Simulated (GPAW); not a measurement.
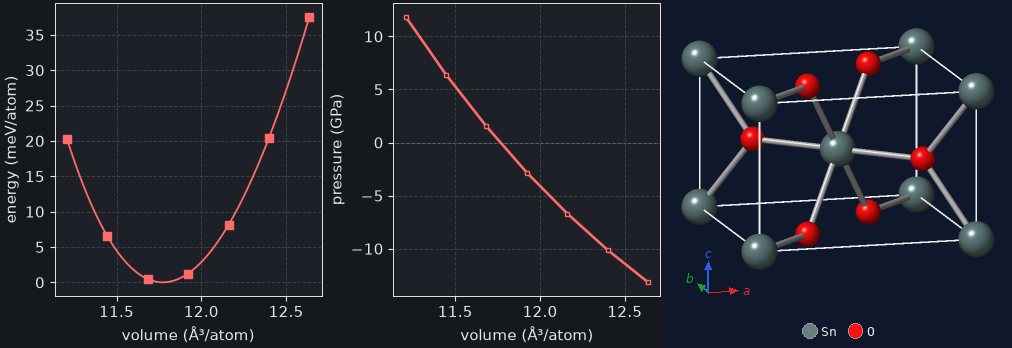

The figure shows the energy and pressure against volume for SnO₂, space group P4_2/mnm (No. 136). The conventional cell is drawn beside the plot.

Cell as given: a = 4.738 Å, b = 4.738 Å, c = 3.187 Å, α = 90.00°, β = 90.00°, γ = 90.00°; 6 atoms.

Method: PAW DFT in plane waves, on a grid or in atomic orbitals, no spin polarisation; energies at scaled volumes of the given cell, shape and fractions fixed, counted from the fit's minimum, third-order Birch-Murnaghan fit (GPAW 26.7.0). Level: LDA.

| setting | value |
| --- | --- |
| k mesh | 4×4×5 |
| occupations | Fermi–Dirac |
| smearing width | 0.05 eV |
| potentials | PAW data sets made by gpaw setup for the functional |
| wave cutoff | 800 eV |
| program settings | basis pw |

**What equilibrium volume and bulk modulus follow from the curve?**

A third-order Birch–Murnaghan fit gives V0 = 11.77 Å³/atom, B0 = 218 GPa and B′ = 4.8.

**What does the pressure do across the range?**

It falls from 11.87 GPa at volume 11.21 Å³/atom to −13.17 GPa at 12.64 Å³/atom, and changes sign near 11.77 Å³/atom.

Keep in mind: coarse k mesh; shape and atomic fractions are frozen while scaling, which makes layered, chain and framework solids too stiff.

The computed values:

| volume (Å³/atom) | energy (meV/atom) | pressure (GPa) |
| --- | --- | --- |
| 11.21 | 20.31 | 11.87 |
| 11.45 | 6.53 | 6.40 |
| 11.68 | 0.47 | 1.52 |
| 11.92 | 1.25 | −2.83 |
| 12.16 | 8.15 | −6.69 |
| 12.40 | 20.46 | −10.13 |
| 12.64 | 37.59 | −13.17 |

Time and hardware: the LDA equation of state behind this (6 atoms in its input) took 5.2 min of wall time on one thread of Arm Neoverse V2. The host was shared with other jobs.
